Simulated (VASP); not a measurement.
# CeIn₃: crystal structure

CeIn₃ in the cubic space group Pm3̄m; a = 4.551 Å. Cell and atoms were relaxed with PBEsol with D3(BJ) dispersion in VASP.

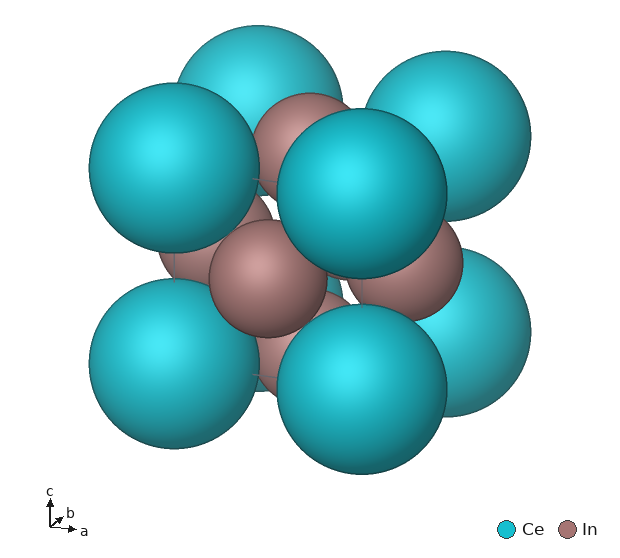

Balls are drawn so that nearest neighbours touch.

Each Ce has twelve In neighbours, 3.22 Å away, at the corners of a regular cuboctahedron. Each In has four Ce neighbours, 3.22 Å away, in a flat square.

With 1 formula unit in a cell of 94.2 Å³ the density is 8.54 g/cm³.

Run time: 13 min on 8 MPI ranks of Intel Xeon 6975P-C (Granite Rapids), shared host (VASP, cell relaxation, PBEsol+D3(BJ), spin-polarised, CeIn3, 8 atoms, k-mesh 8×8×4, cutoff 450 eV).
